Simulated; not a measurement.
Ti: field-gradient calculation

The run: field-gradient calculation of Ti (I4/mmm, 1 atom in the cell). Method and program: DFT, PBEsol, PAW with the program's default frozen-core files, scalar-relativistic, no spin polarisation.

The structure derives from an entry of the Crystallography Open Database. It belongs to a series of runs on one base structure; here: equal xx and yy strain of -3 %, PAW files. Figures and captions count atoms from 1; the log counts them from 0 in places.

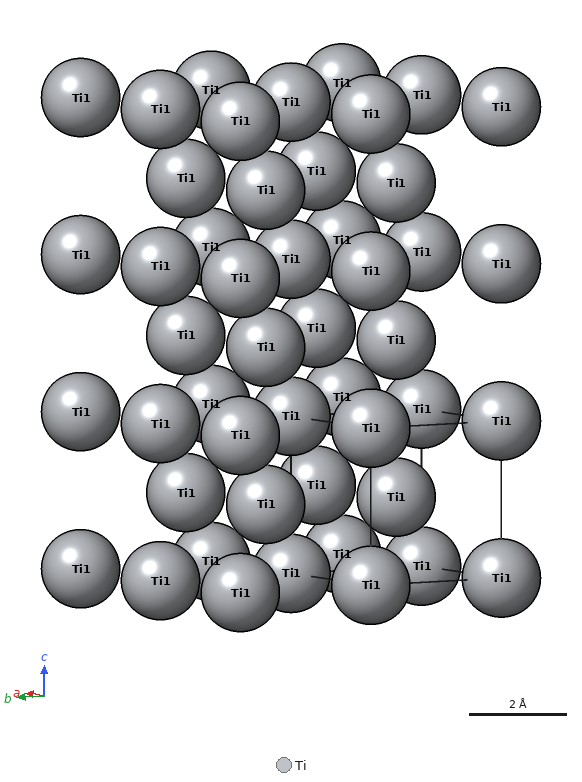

The input geometry (spheres-only view of the cell 2 times as large as that of the calculation, set on its symmetry axes, repeated 2 × 2 × 3, seen at an oblique angle; atoms are numbered from 1 in the order of the input).

The input:
```yaml
crystal:
  lattice:
    - [-1.59177, 1.59177, 1.641]
    - [1.59177, -1.59177, 1.641]
    - [1.59177, 1.59177, -1.641]
  atoms:
    - { symbol: Ti, position: [0.0, 0.0, 0.0] }
kpoints:
  mp_grid: { grid: [14, 14, 14] }
scf:
  occupations: { method: fermi_dirac, width: 0.05 }
hamiltonian:
  xc: pbesol
  pseudopotentials: { kind: paw }
output:
  forces: true
  stress: true
  eigenvalues: true
  efg: { contact_densities: true }
  write_density: true
  write_potential: true
  elf: true
  volumetric_format: npy
```

Run on 1 thread of Arm Neoverse V2, 24 GiB of memory available, shared host.

Run as:
```bash
dft run input.yaml --threads 1 --pin off --max-ram 3072MiB --backend cpu --events-out ev --progress --plain --runs-dir out
```

The program's output:
```
Engine: dft, aarch64-unknown-linux-gnu
Pseudopotentials: kind: paw
Pseudopotential: Ti, paw, valence charge 12, recommended cutoff 420 eV (normal), Ti.paw
Functional definition: PBEsol
  exchange = pbesol_x
  correlation = pbesol_c
Crystal: 1 atoms, lattice volume = 16.631 Å³
Basis set: ecut = 420 eV, 321 PW (Γ), exchange–correlation on 40×40×40 points (8 copies of the dense FFT grid, shifted against one another)
Bands: 10, of which v1, the nominal top of the filled ones, is band 6 counted from 1 (5 counted from 0)
Symmetry: 16 space group operations
Space group: I4/mmm (ITA 139), of the structure as read, at distance tolerance 2.6e-5 Å
k-points: 244 of 2744
Non-local potential: Ti, projectors of the file, l = 0: 3, l = 1: 2, l = 2: 3, l = 3: 1
PAW form: soft (Blöchl's): semilocal exchange-correlation on the pseudo side does not see the compensation charge
PAW frozen core: Ti, regenerated for the run's functional, and the local potential with it (the file was generated under x = pbe(κ = 0.804, μ = 0.2195149727645171), c = pbe(β = 0.06672455060314922))
PAW one-centre angular grid: Ti, 590 points (default); XC on 64 Gauss nodes
Initial density: superposition of atomic densities (neutral atoms: chi_scale 0, normalization atom), corrected by the library's trained network
Initial wavefunctions: pseudopotential atomic-orbital guess
Functional: x = pbesol(κ = 0.804, μ = 0.12345679012345678), c = pbesol(β = 0.046)
SCF iter   1: F=—  HF=-2473.802207 eV  |F-HF|=—  |Δ(HF+E_count)|=         —  Δρ=5.31e-3  dr2=2.77e-3  ethr=1.77e-3  ⟨swp⟩=4.4  Hψ=12886  notcnv=0
preconditioner: auto → none  [metal: Δε(μ)=0.005 eV  Ē_g=4.347 eV  σ=0.050 eV  W_gap=0.03  n_scr=0 (ndim 8)  ℏωp=18.2 eV  f_vac=0.000  D(μ)=2.32/eV (n_scr^D=42)]
SCF iter   2: F=—  HF=-2473.801137 eV  |F-HF|=—  |Δ(HF+E_count)|=   1.07e-3  Δρ=1.49e-3  dr2=3.14e-4  ethr=2.31e-5  ⟨swp⟩=3.0  Hψ=6730  notcnv=0
SCF iter   3: F=—  HF=-2473.801080 eV  |F-HF|=—  |Δ(HF+E_count)|=   5.72e-5  Δρ=8.09e-4  dr2=4.25e-5  ethr=2.62e-6  ⟨swp⟩=2.3  Hψ=3303  notcnv=0
SCF iter   4: F=—  HF=-2473.801084 eV  |F-HF|=—  |Δ(HF+E_count)|=   4.47e-6  Δρ=1.26e-4  dr2=1.08e-6  ethr=3.55e-7  ⟨swp⟩=1.0  Hψ=2440  notcnv=0
iter 5 did not close the SCF: its close was put off for the readings that it lacked (scf_convergence_deferred on its scf_iter line)
SCF iter   5: F=-2473.801084 eV  HF=-2473.801084 eV  |F-HF|=7.61e-10  |Δ(HF+E_count)|=   1.39e-7  Δρ=8.70e-6  dr2=4.38e-9  ethr=9.04e-9  ⟨swp⟩=1.0  Hψ=2440  notcnv=0
SCF iter   6: F=-2473.801084 eV  HF=-2473.801084 eV  |F-HF|=1.23e-11  |Δ(HF+E_count)|=  9.82e-10  Δρ=6.65e-7  dr2=1.58e-11  ethr=3.65e-11  ⟨swp⟩=4.1  Hψ=10627  notcnv=0
SCF 1 converged in 6 iterations: F = -2473.801084 eV  dr2 = 1.58e-11
  greatest PAW one-centre occupation: 0.999 electrons in one spin orbital (limit 2), on the Ti atom at site 0 (counted from 0), in its partial waves of l = 0
SCF converged after 6 iterations
Free energy (F): -2473.801084 eV
Harris-Foulkes:  -2473.801084 eV  (|F-HF|=1.23e-11)
Internal energy: -2473.782216 eV  (E = F + TS)
E sigma→0 (E₀):  -2473.791650 eV
Entropy (-TS):   -0.018868 eV (-18.868 meV/atom)
Fermi energy:    13.675940 eV
--- Per-component energies (eV) ---
  E_band       = -148.150804
  E_kinetic    = 273.493774
  E_local      = -789.962050  (includes V_loc(G=0)·N_el)
  E_nonlocal   = 9.783227
  E_hartree    = 325.686586
  E_xc         = -96.930461
  E_vxc        = -121.816119  (∫ρ·V_xc dr)
  E_paw        = -1022.803009  (= ΣΔE_a)
  E_vpaw       = -171.022908  (= ΣTr[D̂ρ^β])
  E_aug_tail   = 0.000121  (compensation charges beyond the density's cutoff)
  E_ewald      = -1173.189789
  E_core_change = 0.139384  (= ΣΔE_core)
  E_smearing   = -0.018868  (= −TS)
  E_closure    = 0.000000  (closes the sum)
  Σ components = -2473.801084   (vs F -2473.801084, Δ=0.00e0)
--- Forces (eV/Å), atoms counted from 1 ---
  atom   1  Ti    -0.00000000     0.00000000     0.00000000
  max |Σ_I F_I| component: 4.31e-32 eV/Å
--- Stress (GPa, compression-positive) ---
       -0.752586       0.000000       0.000000
        0.000000      -0.752586      -0.000000
       -0.000000       0.000000      -0.129487
  P = ⅓ Tr σ = -0.5449 GPa (-5.449 kbar)
--- PAW observables at the nuclei: V_zz in 10²¹ V/m², potentials from the cell's mean, atoms counted from 1 ---
  atom   1  Ti V_zz =    -0.063418   η = 0.0000   by run symmetry: allowed
            electrostatic potential = -2531.859882 V   contact ρ = 56645.110197 e/Å³
--- Band table (eV; the first three rows and the last of 244) ---
  k-point 0: bands = ["-42.4894", "-18.4022", "-18.4022", "-18.4002", "7.6644", "14.6373", "14.6373", "14.8615", "16.4431", "16.7072"]
  k-point 1: bands = ["-42.4814", "-18.4430", "-18.4132", "-18.4032", "7.8498", "14.5446", "14.7750", "14.8288", "16.4571", "16.6093"]
  k-point 2: bands = ["-42.4588", "-18.5561", "-18.4497", "-18.4058", "8.3822", "14.2948", "14.6808", "15.1757", "16.4348", "16.5032"]
  k-point 243: bands = ["-42.2173", "-18.9690", "-18.9232", "-18.9232", "11.3792", "11.4664", "17.8114", "17.8717", "17.8717", "21.8016"]
```

File rho_z.tsv:
```
# z_ang	rho[e/angstrom^3]
# format = dft-planar-average/11
# lattice	-1.591770000	1.591770000	1.641000000
# lattice	1.591770000	-1.591770000	1.641000000
# lattice	1.591770000	1.591770000	-1.641000000
# sites	1
# site	22	0.000000000	0.000000000	0.000000000
0.000000	1.521227e0
0.139287	1.467837e0
0.278574	1.312835e0
0.417861	1.078300e0
0.557148	8.102072e-1
0.696435	5.660784e-1
0.835722	3.877063e-1
0.975009	2.833379e-1
1.114296	2.333010e-1
1.253583	2.120765e-1
1.392870	2.059355e-1
1.532157	2.120765e-1
1.671444	2.333010e-1
1.810731	2.833379e-1
1.950018	3.877063e-1
2.089305	5.660784e-1
2.228592	8.102072e-1
2.367879	1.078300e0
2.507166	1.312835e0
2.646453	1.467837e0
```

File v_z.tsv:
```
# z_ang	v_es[eV]	v_tot[eV]
# format = dft-planar-average/11
# xc	pbesol
# density_cutoff_ev	1680
# datasets	Ti=:simpson_from_first_knot:soft:shift=-797321
# lattice	-1.591770000	1.591770000	1.641000000
# lattice	1.591770000	-1.591770000	1.641000000
# lattice	1.591770000	1.591770000	-1.641000000
# sites	1
# site	22	0.000000000	0.000000000	0.000000000
0.000000	1.100219e0	-1.204557e1
0.139287	1.326906e0	-1.174988e1
0.278574	2.002030e0	-1.086082e1
0.417861	3.110307e0	-9.396186e0
0.557148	4.618496e0	-7.406730e0
0.696435	6.441080e0	-5.009416e0
0.835722	8.416980e0	-2.434943e0
0.975009	1.031054e1	-9.347912e-3
1.114296	1.183670e1	1.888302e0
1.253583	1.273946e1	2.954442e0
1.392870	1.300435e1	3.249556e0
1.532157	1.273946e1	2.954442e0
1.671444	1.183670e1	1.888302e0
1.810731	1.031054e1	-9.347912e-3
1.950018	8.416980e0	-2.434943e0
2.089305	6.441080e0	-5.009416e0
2.228592	4.618496e0	-7.406730e0
2.367879	3.110307e0	-9.396186e0
2.507166	2.002030e0	-1.086082e1
2.646453	1.326906e0	-1.174988e1
```

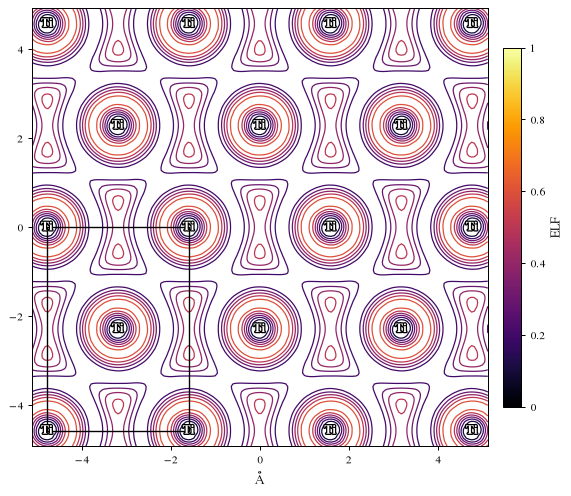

Electron localisation function on the (011̄) plane of the conventional cell. Ti–Ti (2.79 Å): the ELF is about 0.20 at the midpoint; no shared electron pair. The strong features right at Ti lie inside the PAW spheres (semicore, d or f shells) and say nothing about bonding. Core electrons are frozen (PAW), so the fields are smoothed inside the atomic spheres.

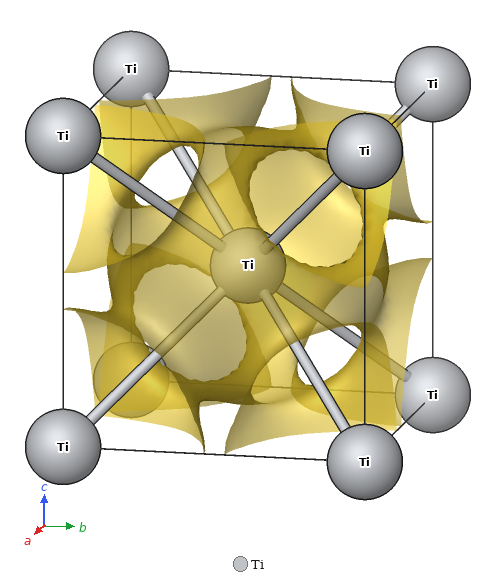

Isosurface of the ELF at 0.4 (yellow), seen slightly off an axis. Core shells and regions of very low density are left out. Sticks mark near contacts. The outline is the cell set on symmetry axes. Along the contacts the grid gives the following. Ti–Ti (2.79 Å): the ELF is about 0.20 at the midpoint; no localised pair between them.

Summary:

```tsv
quantity	value
outcome	converged
space group (tolerance 0.01 Å)	I4/mmm (139)
electrons treated	12
free energy	−2473.8011 eV
Fermi energy	13.676 eV
pressure	−0.54 GPa
field gradient V_zz (10²¹ V/m²)	Ti −0.0634
largest force (length of the vector)	under 0.001 eV/Å
wall time	3 s
peak memory	0.36 GiB
```
